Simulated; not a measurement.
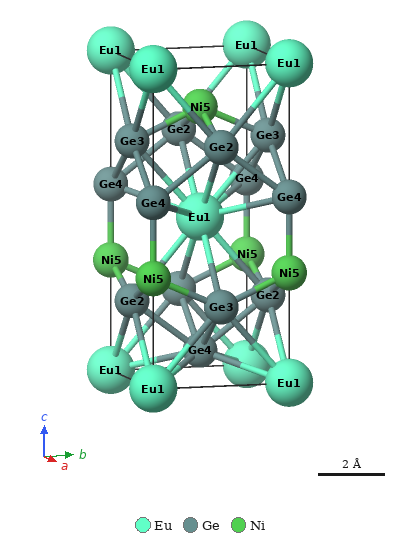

Fig. 1: The input geometry (ball-and-stick view of the cell 2 times as large as that of the calculation, set on its symmetry axes, seen slightly off an axis; atoms are numbered from 1 in the order of the input). An atom can appear more than once, as a periodic image.

## Geometry relaxation of EuNiGe₃ (part 1 of 3)

The run: geometry relaxation of EuNiGe₃ (5 atoms in the cell). Method and program: DFT, PBEsol, plane waves, PAW, spin-polarised.

The structure derives from a Materials Project entry. Figures and captions count atoms from 1; the log counts them from 0 in places.

**Output**
```
Engine: dft, x86_64-unknown-linux-gnu
Pseudopotentials: kind: paw
Pseudopotential: Eu, paw, valence charge 17, recommended cutoff 420 eV (normal), Eu.paw
Pseudopotential: Ge, paw, valence charge 14, recommended cutoff 420 eV (normal), Ge.paw
Pseudopotential: Ni, paw, valence charge 18, recommended cutoff 420 eV (normal), Ni.paw
Functional definition: PBEsol
  exchange = pbesol_x
  correlation = pbesol_c
Crystal: 5 atoms, lattice volume = 92.976 Å³
Basis set: ecut = 420 eV, 1793 PW (Γ), exchange–correlation on 80×80×80 points (8 copies of the dense FFT grid, shifted against one another)
Bands: 51, of which v1, the nominal top of the filled ones, is band 39 counted from 1 (38 counted from 0)
Symmetry: 8 space group operations
Space group: I4mm (ITA 107), of the structure as read, at distance tolerance 4.5e-5 Å
Magnetic group: BNS 107.227 (UNI 887), of the structure as read, at distance tolerance 4.5e-5 Å
k-points: 102 of 1000 (time reversal used)
Non-local potential: Eu, projectors of the file, l = 0: 3, l = 1: 2, l = 2: 2, l = 3: 3
Non-local potential: Ge, projectors of the file, l = 0: 2, l = 1: 2, l = 2: 3, l = 3: 1
Non-local potential: Ni, projectors of the file, l = 0: 3, l = 1: 2, l = 2: 3, l = 3: 1
PAW form: soft (Blöchl's): semilocal exchange-correlation on the pseudo side does not see the compensation charge
PAW frozen core: Eu, regenerated for the run's functional, and the local potential with it (the file was generated under x = pbe(κ = 0.804, μ = 0.2195149727645171), c = pbe(β = 0.06672455060314922))
PAW frozen core: Ge, regenerated for the run's functional, and the local potential with it (the file was generated under x = pbe(κ = 0.804, μ = 0.2195149727645171), c = pbe(β = 0.06672455060314922))
PAW frozen core: Ni, regenerated for the run's functional, and the local potential with it (the file was generated under x = pbe(κ = 0.804, μ = 0.2195149727645171), c = pbe(β = 0.06672455060314922))
PAW one-centre angular grid: Eu, 590 points (default); XC on 64 Gauss nodes
PAW one-centre angular grid: Ge, 590 points (default); XC on 64 Gauss nodes
PAW one-centre angular grid: Ni, 590 points (default); XC on 64 Gauss nodes
Initial density: superposition of atomic densities (chi_scale 0.1, normalization cell)
Starting moments: Σ|m| = 7.36 μB on 1 of 5 sites
Initial wavefunctions: pseudopotential atomic-orbital guess
Functional: x = pbesol(κ = 0.804, μ = 0.12345679012345678), c = pbesol(β = 0.046)
spin=Collinear: Kerker preconditioning applied to the charge; magnetization (m = ρ↑ − ρ↓) channel mixes plain (no charge-response kernel on spin).
SCF iter   1: F=—  HF=-27232.028486 eV  |F-HF|=—  |Δ(HF+E_count)|=         —  Δρ=2.02e-1 (↑2.02e-1 ↓1.60e-1)  dr2=1.12e1  dr2_m=2.60e1  M=7.166 μB ∫|m|=7.331 μB  β_m=1.00  ethr=3.10e-3  ⟨swp⟩=6.5  Hψ=35595  notcnv=0  defer=7
SCF iter   2: F=—  HF=-27225.497268 eV  |F-HF|=—  |Δ(HF+E_count)|=    6.53e0  Δρ=3.12e-2 (↑3.12e-2 ↓2.77e-2)  dr2=1.27e0  dr2_m=2.17e-1  M=6.822 μB ∫|m|=7.071 μB  β_m=1.00  ethr=3.10e-3  ⟨swp⟩=3.0  Hψ=26583  notcnv=0  defer=676
SCF iter   3: F=—  HF=-27228.036317 eV  |F-HF|=—  |Δ(HF+E_count)|=    2.54e0  Δρ=1.71e-2 (↑1.71e-2 ↓1.53e-2)  dr2=1.73e0  dr2_m=6.26e-3  M=6.746 μB ∫|m|=6.973 μB  β_m=0.30  ethr=1.65e-3  ⟨swp⟩=2.2  Hψ=21632  notcnv=0  defer=670
SCF iter   4: F=—  HF=-27230.536299 eV  |F-HF|=—  |Δ(HF+E_count)|=    2.50e0  Δρ=1.19e-2 (↑1.19e-2 ↓1.08e-2)  dr2=3.13e-1  dr2_m=8.57e-3  M=6.821 μB ∫|m|=7.031 μB  β_m=1.00  ethr=1.65e-3  ⟨swp⟩=2.6  Hψ=16438  notcnv=0  defer=670
SCF iter   5: F=—  HF=-27231.899264 eV  |F-HF|=—  |Δ(HF+E_count)|=    1.36e0  Δρ=2.78e-2 (↑2.78e-2 ↓6.74e-3)  dr2=7.60e-1  dr2_m=1.76e-1  M=6.486 μB ∫|m|=6.778 μB  β_m=0.30  ethr=4.06e-4  ⟨swp⟩=3.2  Hψ=22619  notcnv=0  defer=676
SCF iter   6: F=—  HF=-27232.413421 eV  |F-HF|=—  |Δ(HF+E_count)|=   5.14e-1  Δρ=1.01e-2 (↑1.01e-2 ↓5.28e-3)  dr2=1.51e-1  dr2_m=1.57e-2  M=6.808 μB ∫|m|=7.023 μB  β_m=1.00  ethr=4.06e-4  ⟨swp⟩=3.0  Hψ=16811  notcnv=0  defer=676
SCF iter   7: F=—  HF=-27232.713485 eV  |F-HF|=—  |Δ(HF+E_count)|=   3.00e-1  Δρ=5.41e-3 (↑5.41e-3 ↓1.86e-3)  dr2=3.81e-2  dr2_m=4.06e-3  M=6.784 μB ∫|m|=7.005 μB  β_m=1.00  ethr=1.96e-4  ⟨swp⟩=2.5  Hψ=20189  notcnv=0  defer=667
SCF iter   8: F=—  HF=-27232.835340 eV  |F-HF|=—  |Δ(HF+E_count)|=   1.22e-1  Δρ=6.08e-3 (↑6.08e-3 ↓1.96e-3)  dr2=3.41e-2  dr2_m=9.41e-3  M=6.665 μB ∫|m|=6.926 μB  β_m=0.30  ethr=4.95e-5  ⟨swp⟩=2.6  Hψ=19509  notcnv=0  defer=667
SCF iter   9: F=—  HF=-27232.883160 eV  |F-HF|=—  |Δ(HF+E_count)|=   4.78e-2  Δρ=2.14e-3 (↑2.14e-3 ↓1.86e-3)  dr2=9.62e-3  dr2_m=6.12e-4  M=6.707 μB ∫|m|=6.955 μB  β_m=1.00  ethr=4.43e-5  ⟨swp⟩=1.9  Hψ=13464  notcnv=0  defer=667
SCF iter  10: F=—  HF=-27232.910728 eV  |F-HF|=—  |Δ(HF+E_count)|=   2.76e-2  Δρ=1.34e-3 (↑1.34e-3 ↓8.69e-4)  dr2=2.15e-3  dr2_m=4.58e-4  M=6.728 μB ∫|m|=6.972 μB  β_m=1.00  ethr=1.25e-5  ⟨swp⟩=2.0  Hψ=16789  notcnv=0  defer=667
SCF iter  11: F=—  HF=-27232.920868 eV  |F-HF|=—  |Δ(HF+E_count)|=   1.01e-2  Δρ=3.14e-4 (↑3.14e-4 ↓2.71e-4)  dr2=2.47e-4  dr2_m=8.71e-6  M=6.727 μB ∫|m|=6.972 μB  β_m=1.00  ethr=2.79e-6  ⟨swp⟩=2.0  Hψ=16180  notcnv=0  defer=667
SCF iter  12: F=—  HF=-27232.927350 eV  |F-HF|=—  |Δ(HF+E_count)|=   6.48e-3  Δρ=1.51e-4 (↑1.51e-4 ↓1.23e-4)  dr2=5.56e-5  dr2_m=3.14e-6  M=6.726 μB ∫|m|=6.971 μB  β_m=0.30  ethr=3.21e-7  ⟨swp⟩=2.0  Hψ=16902  notcnv=0  defer=665
Mixer restart at iter 12: flushing history
spin-set hold released at iteration 12 (site moments contracting): the magnetisation degrees of freedom join the quasi-Newton model from the next iteration; the mixer history was flushed
SCF iter  13: F=—  HF=-27232.930410 eV  |F-HF|=—  |Δ(HF+E_count)|=   3.06e-3  Δρ=2.08e-4 (↑2.08e-4 ↓1.44e-4)  dr2=1.13e-5  dr2_m=2.44e-5  M=6.723 μB ∫|m|=6.969 μB  β_m=0.58  ethr=7.22e-8  ⟨swp⟩=2.0  Hψ=17432  notcnv=0  defer=665
SCF iter  14: F=—  HF=-27232.933891 eV  |F-HF|=—  |Δ(HF+E_count)|=   3.48e-3  Δρ=2.12e-3 (↑2.12e-3 ↓8.60e-4)  dr2=6.20e-3  dr2_m=7.75e-4  M=6.746 μB ∫|m|=6.985 μB  β_m=0.38  ethr=1.47e-8  ⟨swp⟩=3.0  Hψ=24590  notcnv=0  defer=665  recentre
SCF iter  15: F=—  HF=-27232.933538 eV  |F-HF|=—  |Δ(HF+E_count)|=   3.53e-4  Δρ=3.48e-4 (↑3.48e-4 ↓1.41e-4)  dr2=7.10e-5  dr2_m=4.31e-5  M=6.721 μB ∫|m|=6.968 μB  β_m=0.69  ethr=1.47e-8  ⟨swp⟩=3.0  Hψ=21757  notcnv=0  defer=665
SCF iter  16: F=—  HF=-27232.933546 eV  |F-HF|=—  |Δ(HF+E_count)|=   8.27e-6  Δρ=3.29e-4 (↑3.29e-4 ↓9.22e-5)  dr2=1.02e-4  dr2_m=2.70e-5  M=6.721 μB ∫|m|=6.968 μB  β_m=0.69  ethr=1.47e-8  ⟨swp⟩=2.0  Hψ=12212  notcnv=0  defer=665
SCF iter  17: F=—  HF=-27232.933547 eV  |F-HF|=—  |Δ(HF+E_count)|=   3.38e-7  Δρ=1.70e-4 (↑1.70e-4 ↓1.41e-4)  dr2=5.92e-5  dr2_m=1.98e-6  M=6.724 μB ∫|m|=6.970 μB  β_m=0.43  ethr=1.47e-8  ⟨swp⟩=2.0  Hψ=15148  notcnv=0  defer=665
SCF iter  18: F=—  HF=-27232.933541 eV  |F-HF|=—  |Δ(HF+E_count)|=   5.65e-6  Δρ=1.30e-5 (↑7.05e-6 ↓1.30e-5)  dr2=2.73e-7  dr2_m=2.35e-8  M=6.724 μB ∫|m|=6.970 μB  β_m=0.66  ethr=1.47e-8  ⟨swp⟩=2.0  Hψ=17397  notcnv=0  defer=665
iter 19 did not close the SCF: its close was put off until two iterations running show no level that it waits for move by more than its bar (scf_convergence_deferred on its scf_iter line)
SCF iter  19: F=-27232.933541 eV  HF=-27232.933541 eV  |F-HF|=4.89e-8  |Δ(HF+E_count)|=   3.54e-8  Δρ=6.68e-6 (↑5.09e-6 ↓6.68e-6)  dr2=8.40e-8  dr2_m=8.06e-9  M=6.724 μB ∫|m|=6.970 μB  β_m=0.83  ethr=1.30e-10  ⟨swp⟩=11.3  Hψ=48661  notcnv=0
SCF iter  20: F=—  HF=-27232.933541 eV  |F-HF|=—  |Δ(HF+E_count)|=   9.53e-9  Δρ=8.78e-6 (↑8.78e-6 ↓3.20e-6)  dr2=1.24e-7  dr2_m=1.03e-8  M=6.724 μB ∫|m|=6.970 μB  β_m=0.80  ethr=1.09e-10  ⟨swp⟩=2.0  Hψ=16607  notcnv=0
SCF iter  21: F=-27232.933541 eV  HF=-27232.933541 eV  |F-HF|=3.17e-9  |Δ(HF+E_count)|=   6.48e-9  Δρ=2.03e-6 (↑2.03e-6 ↓4.30e-7)  dr2=4.25e-9  dr2_m=8.08e-10  M=6.724 μB ∫|m|=6.970 μB  ethr=1.09e-10  ⟨swp⟩=2.3  Hψ=29076  notcnv=0
SCF 1 converged in 21 iterations: F = -27232.933541 eV  dr2 = 4.25e-9
  greatest PAW one-centre occupation: 1.001 electrons in one spin orbital (limit 2), on the Ni atom at site 4 (counted from 0), in its partial waves of l = 1
relax step   1: F+E_penalty+E_count = -27232.93354096 eV  Δ(F+E_penalty+E_count) = +0.000e0 eV  max|allowed force component| = 1.508e-1 eV/Å  Δτ_max = 0.0000 Å  P = -3.449 GPa  Ω = 92.976 Å³  (21 SCF iters, dr2 threshold 1.00e-7 eV, accepted)
Crystal: 5 atoms, lattice volume = 89.495 Å³
Basis set: ecut = 420 eV, 1737 PW (Γ), exchange–correlation on 80×80×80 points (8 copies of the dense FFT grid, shifted against one another)
Initial density: handed on by an earlier stage of this run
Starting moments: Σ|m| = 7.36 μB on 1 of 5 sites; this step starts from the density that it was given
Initial wavefunctions: those handed on with the density
spin=Collinear: Kerker preconditioning applied to the charge; magnetization (m = ρ↑ − ρ↓) channel mixes plain (no charge-response kernel on spin).
iter 1 solved again at ethr=1.71e-5 eV; its pass at ethr=3.10e-3 eV (dr2=1.32e-2 eV) is discarded
SCF iter   1: F=—  HF=-27232.957135 eV  |F-HF|=—  |Δ(HF+E_count)|=         —  Δρ=6.28e-3 (↑6.24e-3 ↓6.28e-3)  dr2=1.36e-2  dr2_m=2.87e-2  M=6.693 μB ∫|m|=6.945 μB  β_m=0.30  ethr=1.71e-5  ⟨swp⟩=1.5  Hψ=46269  notcnv=0
SCF iter   2: F=—  HF=-27232.965828 eV  |F-HF|=—  |Δ(HF+E_count)|=   8.69e-3  Δρ=7.57e-3 (↑7.57e-3 ↓4.69e-3)  dr2=2.16e-2  dr2_m=2.86e-2  M=6.761 μB ∫|m|=6.990 μB  β_m=0.35  ethr=1.71e-5  ⟨swp⟩=2.0  Hψ=16458  notcnv=0
SCF iter   3: F=—  HF=-27232.972579 eV  |F-HF|=—  |Δ(HF+E_count)|=   6.75e-3  Δρ=6.90e-3 (↑6.90e-3 ↓3.80e-3)  dr2=6.34e-2  dr2_m=1.07e-2  M=6.639 μB ∫|m|=6.909 μB  β_m=0.19  ethr=1.71e-5  ⟨swp⟩=2.0  Hψ=17009  notcnv=0
SCF iter   4: F=—  HF=-27232.972672 eV  |F-HF|=—  |Δ(HF+E_count)|=   9.34e-5  Δρ=1.93e-3 (↑1.93e-3 ↓1.63e-3)  dr2=2.03e-3  dr2_m=2.13e-3  M=6.718 μB ∫|m|=6.963 μB  β_m=0.23  ethr=1.71e-5  ⟨swp⟩=2.0  Hψ=17331  notcnv=0  defer=132
SCF iter   5: F=—  HF=-27232.973448 eV  |F-HF|=—  |Δ(HF+E_count)|=   7.75e-4  Δρ=2.99e-4 (↑2.99e-4 ↓2.89e-4)  dr2=2.45e-4  dr2_m=4.12e-5  M=6.708 μB ∫|m|=6.957 μB  β_m=0.53  ethr=2.64e-6  ⟨swp⟩=2.1  Hψ=15236  notcnv=0  defer=132
SCF iter   6: F=—  HF=-27232.973392 eV  |F-HF|=—  |Δ(HF+E_count)|=   5.57e-5  Δρ=2.03e-4 (↑2.03e-4 ↓1.07e-4)  dr2=6.67e-5  dr2_m=9.34e-6  M=6.703 μB ∫|m|=6.953 μB  β_m=0.60  ethr=3.18e-7  ⟨swp⟩=2.0  Hψ=13841  notcnv=0  defer=132
SCF iter   7: F=—  HF=-27232.973381 eV  |F-HF|=—  |Δ(HF+E_count)|=   1.05e-5  Δρ=4.02e-5 (↑3.19e-5 ↓4.02e-5)  dr2=8.84e-6  dr2_m=3.34e-7  M=6.705 μB ∫|m|=6.954 μB  β_m=0.80  ethr=8.67e-8  ⟨swp⟩=1.9  Hψ=12464  notcnv=0  defer=132
SCF iter   8: F=—  HF=-27232.973379 eV  |F-HF|=—  |Δ(HF+E_count)|=   1.94e-6  Δρ=2.17e-5 (↑2.17e-5 ↓1.77e-5)  dr2=1.32e-6  dr2_m=3.50e-8  M=6.705 μB ∫|m|=6.954 μB  β_m=0.79  ethr=1.15e-8  ⟨swp⟩=2.0  Hψ=13597  notcnv=0  defer=132
iter 9 did not close the SCF: its close was put off until two iterations running show no level that it waits for move by more than its bar (scf_convergence_deferred on its scf_iter line)
SCF iter   9: F=-27232.973379 eV  HF=-27232.973379 eV  |F-HF|=1.28e-7  |Δ(HF+E_count)|=   1.14e-7  Δρ=1.29e-5 (↑1.29e-5 ↓4.23e-6)  dr2=1.57e-7  dr2_m=3.63e-8  M=6.705 μB ∫|m|=6.954 μB  β_m=0.89  ethr=6.49e-10  ⟨swp⟩=6.6  Hψ=41242  notcnv=0
iter 10 did not close the SCF: its close was put off until two iterations running show no level that it waits for move by more than its bar (scf_convergence_deferred on its scf_iter line)
SCF iter  10: F=-27232.973379 eV  HF=-27232.973379 eV  |F-HF|=3.84e-7  |Δ(HF+E_count)|=   1.82e-8  Δρ=1.81e-5 (↑1.81e-5 ↓5.07e-6)  dr2=3.53e-7  dr2_m=6.45e-8  M=6.705 μB ∫|m|=6.954 μB  β_m=0.84  ethr=2.04e-10  ⟨swp⟩=2.1  Hψ=32208  notcnv=0
SCF iter  11: F=-27232.973379 eV  HF=-27232.973379 eV  |F-HF|=2.81e-8  |Δ(HF+E_count)|=   2.74e-8  Δρ=4.62e-6 (↑4.62e-6 ↓1.32e-6)  dr2=2.55e-8  dr2_m=3.99e-9  M=6.705 μB ∫|m|=6.954 μB  ethr=2.04e-10  ⟨swp⟩=2.0  Hψ=31521  notcnv=0
SCF 2 converged in 11 iterations: F = -27232.973379 eV  dr2 = 2.55e-8
relax step   2: F+E_penalty+E_count = -27232.97337924 eV  Δ(F+E_penalty+E_count) = -3.984e-2 eV  max|allowed force component| = 2.233e-1 eV/Å  Δτ_max = 0.0105 Å  P = -0.192 GPa  Ω = 89.495 Å³  energy of the carried Pulay correction = +1.180e-3 eV  (11 SCF iters, dr2 threshold 5.00e-7 eV, accepted)
Crystal: 5 atoms, lattice volume = 89.311 Å³
spin=Collinear: Kerker preconditioning applied to the charge; magnetization (m = ρ↑ − ρ↓) channel mixes plain (no charge-response kernel on spin).
iter 1 solved again at ethr=2.47e-6 eV; its pass at ethr=3.10e-3 eV (dr2=1.90e-3 eV) is discarded
```

The run behind this (5 atoms in its input) took 60 s (wall time) on 8 threads of Intel Xeon 6975P-C (Granite Rapids), with a peak memory of 1.1 GiB. Launch command: `dft run input.yaml --threads 8 --pin off --max-ram 14336MiB --backend cpu --events-out ev --progress --plain --runs-dir out`. The host was shared, and the program was a development build.
